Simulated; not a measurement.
# Ta_Li (+4) in a 64-atom cell of LiTaF6 (R-3), part 2 of 2

One charge state (+4) of a antisite in LiTaF6 (R-3), run in a cell of 64 host atoms with 1 Li taken out and 1 Ta put in.

Plane-wave PAW DFT, PBEsol; relaxation and single points of a defect supercell at fixed charge in a uniform background.

So far: Starting point; Geometry, PBEsol.

## 2. Geometry, PBEsol (continued)

Level of this step: plane-wave PAW DFT, PBEsol; relaxation of all atoms of a defect supercell at fixed charge in a uniform background.

The steps of the relaxation:

| step | energy less that of the first step (eV) | largest force component (eV/Å) |
| --- | --- | --- |
| 1 | 0.0000 | 8.7486 |
| 2 | -6.5402 | 3.1216 |
| 3 | -8.0170 | 1.0653 |
| 4 | -8.2952 | 0.1830 |
| 5 | -8.3706 | 0.0717 |
| 6 | -8.4547 | 0.2541 |
| 7 | -8.4665 | 0.2836 |
| 8 | -8.4975 | 0.0163 |
| 9 | -8.4975 | 0.0166 |

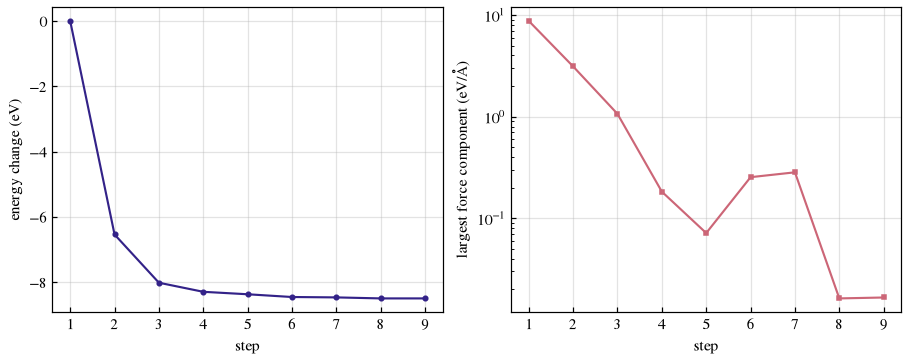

Energy and largest force along the relaxation.

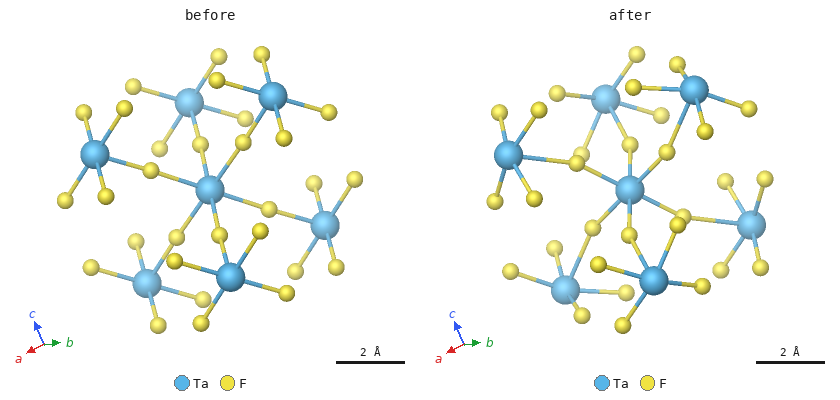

Before and after: the atoms that start within 5 Å of the centre. F40, which moves most, is ringed if it is among them.

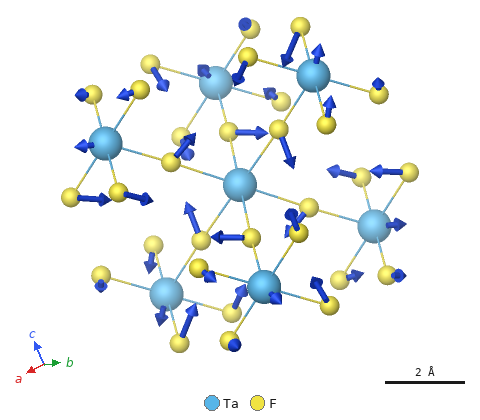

Displacements in the relaxation from the typed sites near the centre, exaggerated, the mean shift taken out; the longest in the cell stands for 0.46 Å.

The atoms that moved most (Å, from the sites as typed, ahead of the random displacement, the mean shift of all atoms taken out):

| atom | dx | dy | dz | length |
| --- | --- | --- | --- | --- |
| F40 | -0.451 | 0.071 | 0.037 | 0.458 |
| F37 | 0.442 | -0.076 | -0.048 | 0.451 |
| F39 | 0.119 | -0.425 | -0.005 | 0.441 |
| F36 | -0.120 | 0.420 | -0.009 | 0.437 |
| F35 | -0.278 | -0.318 | -0.052 | 0.426 |
| F38 | 0.274 | 0.322 | 0.042 | 0.425 |
| F53 | 0.233 | 0.213 | -0.199 | 0.373 |
| F3 | 0.076 | -0.297 | -0.194 | 0.363 |

The largest force component ends at 0.0166 eV/Å, within the tolerance of 0.02 eV/Å. The energy fell by 8.50 eV, counted from the randomly displaced start.

Neighbours of Ta25 at the end:

| atom | distance (Å) |
| --- | --- |
| F32 | 1.912 |
| F30 | 1.913 |
| F28 | 1.913 |
| F31 | 1.914 |
| F29 | 1.914 |
| F27 | 1.915 |
| F53 | 3.998 |
| F56 | 4.003 |
| F3 | 4.004 |
| F15 | 4.020 |
| F6 | 4.021 |
| F12 | 4.025 |
| F44 | 4.035 |
| F61 | 4.040 |
| F47 | 4.040 |
| F64 | 4.047 |

## 3. Levels and charges at this geometry

The relaxed structure is kept and the sampling changed to a 2×2×2 shifted mesh. This run also reports how far each state near the gap is spread.

The sampling is now a 2×2×2 shifted mesh.

Contents of qp4.point/input.yaml:

```yaml
crystal:
  checkpoint: "../qp4.relax_smeared.run"
  host: checkpoint
total_charge: 4
basis:
  ecutwfc: 420
  xc_grid: 2
hamiltonian:
  xc: pbesol
kpoints:
  mp_grid: { grid: [2, 2, 2], shift: [0.5, 0.5, 0.5] }
scf:
  occupations: { method: fermi_dirac, width: 0.01 }
  max_iter: 60
output:
  forces: true
  eigenvalues: true
  charged_corrections:
    epsilon: 2.05
    static_epsilon: 6.02
    defect_position: [0.25, 0.75, 0.75]
  eigenstates: { localisation: true }
  populations: true
  band_densities: [{ bands: [v1, v1] }, { bands: [c1, c1] }]
  write_density: true
  write_potential: true
  volumetric_format: npy
  elf: true
checkpoint:
  read: "../qp4.relax_smeared.run"
  write: "../qp4.point.run"
  compress: false
  write_wavefunctions: false
  write_every: 100000
```

Run with:

```
> dft run input.yaml --threads 4 --pin off --max-ram 7536MiB --backend cpu --events-out ev --progress --plain --runs-dir out
```

Numbers of over 12 decimals in the logs are rounded to 6 here.

The program printed:

```text
[...]
crystal.checkpoint: the structure is that of <dir>, a `relax` run, at its step 9: its result, under pbesol at a charge of 4 e; 64 atoms read, 0 with a starting moment; crystal.structure_sha256 for this input is
[...]
Crystal: 64 atoms, lattice volume = 974.976 Å³
Basis set: ecut = 420 eV, 19063 PW (Γ), exchange–correlation on 150×150×150 points (8 copies of the dense FFT grid, shifted against one another)
Bands: 299, of which v1, the nominal top of the filled ones, is band 235 counted from 1 (234 counted from 0)
Symmetry: 1 space group operations
[...]
k-points: 4 of 8 (time reversal used)
[...]
SCF iter   5: F=-128186.288384 eV  HF=-128186.288384 eV  |F-HF|=2.87e-8  |Δ(HF+E_count)|=   5.14e-8  Δρ=2.76e-6  dr2=5.82e-8  ethr=2.13e-11  ⟨swp⟩=8.2  Hψ=6450  notcnv=0
SCF 1 converged in 5 iterations: F = -128186.288384 eV  dr2 = 5.82e-8
[...]
SCF converged after 5 iterations
Free energy (F): -128186.288384 eV
[...]
Internal energy: -128186.288384 eV  (E = F + TS)
E sigma→0 (E₀):  -128186.288384 eV
Fermi energy:    1.964163 eV
[...]
--- Forces (eV/Å), atoms counted from 1 ---
  atom   1  Li     0.00182289    -0.00199149    -0.00132624
  atom   2  Ta    -0.00465393     0.00907250     0.00797710
  atom   3  F     -0.01229307     0.00945929    -0.00041733
  [... 21 atoms left out ...]
  atom  25  Ta     0.00306529     0.00387219    -0.00020009
  [... 1 atom left out ...]
  atom  27  F     -0.00508684    -0.00109453    -0.00076753
  atom  28  F     -0.00340718     0.00017121    -0.00106822
  atom  29  F     -0.00240293    -0.00333092    -0.00208922
  atom  30  F      0.01356442    -0.00285675     0.00341928
  atom  31  F     -0.00235705    -0.00449606     0.00321854
  atom  32  F     -0.00555079    -0.00072516    -0.00552798
  [... 20 atoms left out ...]
  atom  53  F     -0.00278589    -0.01084630    -0.00109931
  [... 2 atoms left out ...]
  atom  56  F      0.00200572     0.01237375     0.00249245
  [... 8 atoms left out ...]
  max |Σ_I F_I| component: 2.79e-6 eV/Å
--- Charged-cell corrections in eV (Makov–Payne, q = +4.000 e, ε = 2.050 of the electrons, 6.020 with the ions) ---
[...]
E_corr1          = +16.368023  (monopole, q²α_M/2εL)
  F Makov-Payne    = n/a  (the rows are of the electrons' constant alone; dft place-levels tells what screens the charge)
[...]
--- Band table (eV) ---
[...]
[... further k-points left out ...]
--- Löwdin populations: 64 sites ---
  site symbol       q [e]
     0     Li      2.2287
     1     Ta     10.8663
     2      F      7.3862
  [... 21 atoms left out ...]
    24     Ta     10.8266
  [... 1 atom left out ...]
    26      F      7.3525
    27      F      7.3520
    28      F      7.3523
    29      F      7.3517
    30      F      7.3522
    31      F      7.3516
  [... 20 atoms left out ...]
    52      F      7.3868
  [... 2 atoms left out ...]
    55      F      7.3863
  [... 8 atoms left out ...]
  spilling = 0.003793 (of n_electrons = 470.000000)
--- Band densities, each state counted as filled ---
  window                                       electrons  max residual (eV)  cut levels
  bands: [v1, v1]                               2.000000             1.3e-9           0
  bands: [c1, c1]                               2.000000             8.4e-5           1
```

The job ended after 70 s (4 threads of Arm Neoverse V2, shared host; peak memory 5 GiB; 4.6 min of CPU time).

Reading the cycles: dr2 is the Hartree energy of the density residual (eV), the measure of convergence; HF is the Harris–Foulkes estimate of the energy, which meets the free energy F at convergence.

Under PBEsol at a 2×2×2 shifted mesh the largest force component on this structure is 0.01 eV/Å.

States next to the filling edge at the first k-point, on the run's own zero (eigenstates.tsv). The participation number counts the atoms that a state is spread over, of 64; bands count from 0.

| spin | band | energy (eV) | occupation | participation | largest share on | share |
| --- | --- | --- | --- | --- | --- | --- |
| both | 229 | 0.079 | 2.00 | 8.8 | F11 | 0.12 |
| both | 230 | 0.080 | 2.00 | 9.7 | F21 | 0.12 |
| both | 231 | 0.081 | 2.00 | 9.6 | F48 | 0.12 |
| both | 232 | 0.120 | 2.00 | 9.1 | F14 | 0.12 |
| both | 233 | 0.122 | 2.00 | 9.3 | F21 | 0.12 |
| both | 234 | 0.123 | 2.00 | 9.3 | F45 | 0.12 |
| both | 235 | 3.807 | 0.00 | 2.6 | Ta25 | 0.60 |
| both | 236 | 3.807 | 0.00 | 2.6 | Ta25 | 0.60 |
| both | 237 | 3.831 | 0.00 | 2.6 | Ta25 | 0.60 |
| both | 238 | 5.495 | 0.00 | 14.0 | Ta50 | 0.14 |
| both | 239 | 5.516 | 0.00 | 10.1 | Ta50 | 0.21 |

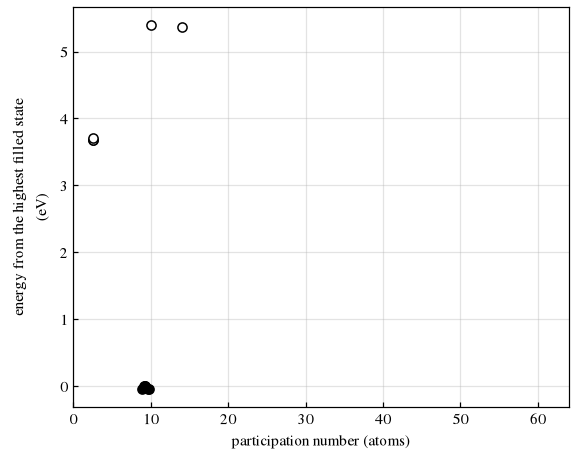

States next to the filling edge at the first k-point: energy against spread. Filled marks are occupied, open marks empty.

Under PBEsol at the first k-point of a 2×2×2 shifted mesh, the highest filled state is spread over 9 of 64 atoms, and the lowest empty one, 3.68 eV above it, is spread over 3 of 64 atoms.

Valence electrons by atom (Löwdin), nearest atoms first, with the excess over far atoms of the same element, which can also hold differences between inequivalent host sites (the log counts sites from 0):

| atom | distance from the centre (Å) | electrons | excess |
| --- | --- | --- | --- |
| Ta25 | 0.00 | 10.827 | -0.046 |
| F32 | 1.91 | 7.352 | -0.057 |
| F28 | 1.91 | 7.352 | -0.057 |
| F30 | 1.91 | 7.352 | -0.057 |
| F27 | 1.91 | 7.353 | -0.057 |
| F31 | 1.91 | 7.352 | -0.057 |
| F29 | 1.91 | 7.352 | -0.057 |
| F53 | 4.00 | 7.387 | -0.022 |

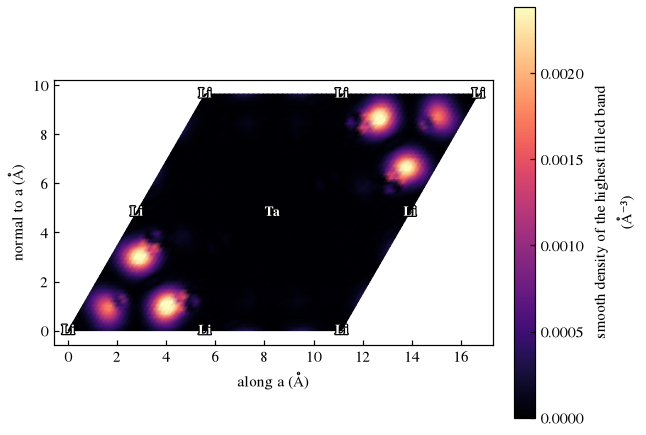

Smooth density of the highest filled band in the ac plane at fractional y = 0.750, through the centre, with atoms of Li and Ta within 0.45 Å of it.

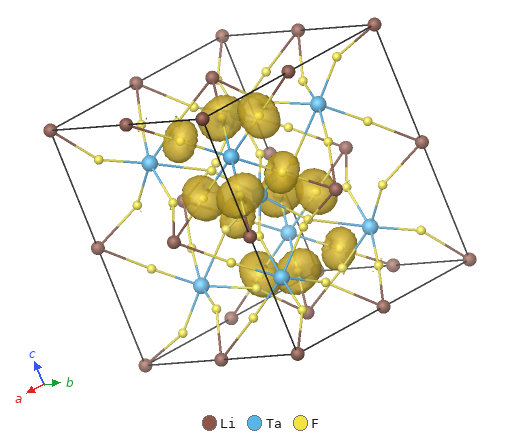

Surface of smooth density of the highest filled band = 0.023 Å⁻³, which holds about 70 % of the integral of its size. Bonds to atoms that aren't drawn are left out.

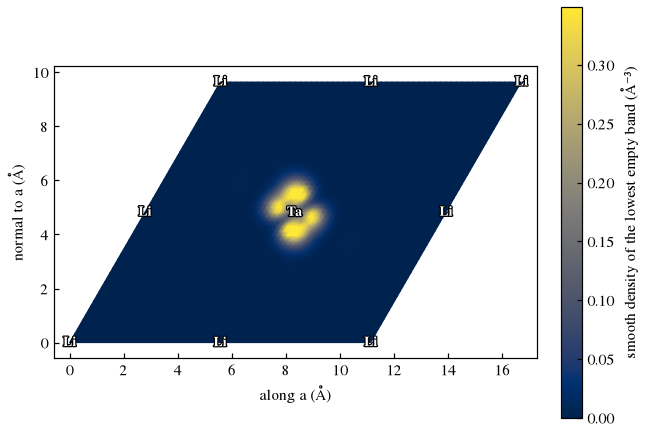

Smooth density of the lowest empty band in the ac plane at fractional y = 0.750, through the centre, with atoms of Li and Ta within 0.45 Å of it.

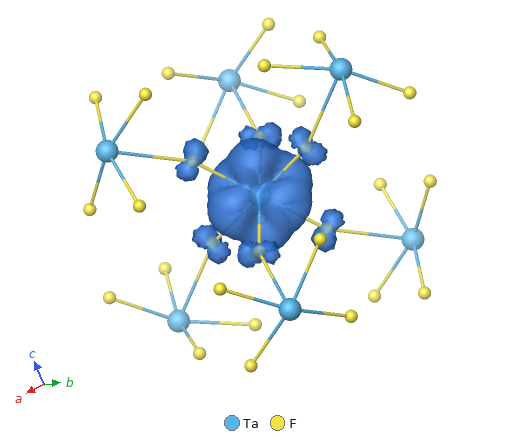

Surface of smooth density of the lowest empty band = 0.065 Å⁻³, which holds about 70 % of the integral of its size. Atoms within 5.5 Å of the centre are drawn.

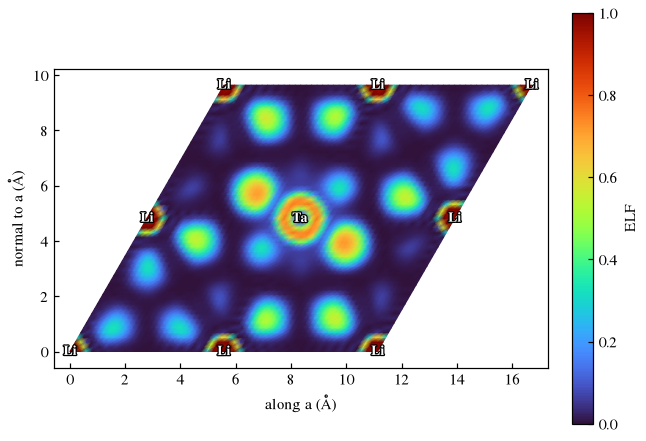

ELF in the ac plane at fractional y = 0.750, through the centre, with atoms of Li and Ta within 0.45 Å of it. It is the smooth field of the valence electrons, not physical close to the nuclei.

## 4. What came out

```
charge                                                                 : +4
total moment                                                           : none, the run has no spin polarisation
energy gained in the first finished relaxation of this state as set up : 8.50 eV, from the randomly displaced start
largest displacement from the ideal sites                              : 0.46 Å
neighbours of Ta25                                                     : F 1.91, F 1.91, F 1.91, F 1.91, F 1.91, F 1.91 Å
move of Ta25 off its site                                              : 0.00 Å
highest filled state at the first k-point                              : spread over 9 of 64 atoms
lowest empty state at the first k-point                                : 3.68 eV above it, spread over 3 of 64 atoms
```

**Reading.** At charge +4 the cell relaxes by 8.50 eV from its start (a figure that depends in part on that start) in its first finished relaxation; after the last one (PBEsol) atoms stand up to 0.46 Å from the ideal sites; at the first k-point the highest filled state is spread over 9 of 64 atoms and the lowest empty one lies 3.68 eV above it. The energy fell by 8.498 eV from the randomly displaced start; against the sites as typed, F40 ends farthest off, by 0.46 Å, once the mean shift is taken out. Fixed occupations did not converge here, and a width of 0.01 eV did. Limits: PBEsol makes the gap too small and tends to spread out bound carriers; spin–orbit coupling, which can matter with heavy atoms, is left out.

[Logs are printed without paths, hosts, clocks, repeated set-up lines and the standing remarks that a program may print on its own settings, such as how far it seeks lower states.]

[Hosts, paths, dates, database ids (printed as entryN), source tags and the programs' standing remarks are cut or masked in the printed files.]

[A defect's name tells the site on which it was built; relaxed atoms can leave that site.]

[For some hosts the program warned that the k-mesh of the response run may be too coarse for force constants and the static dielectric constant; such warnings are not shown here.]
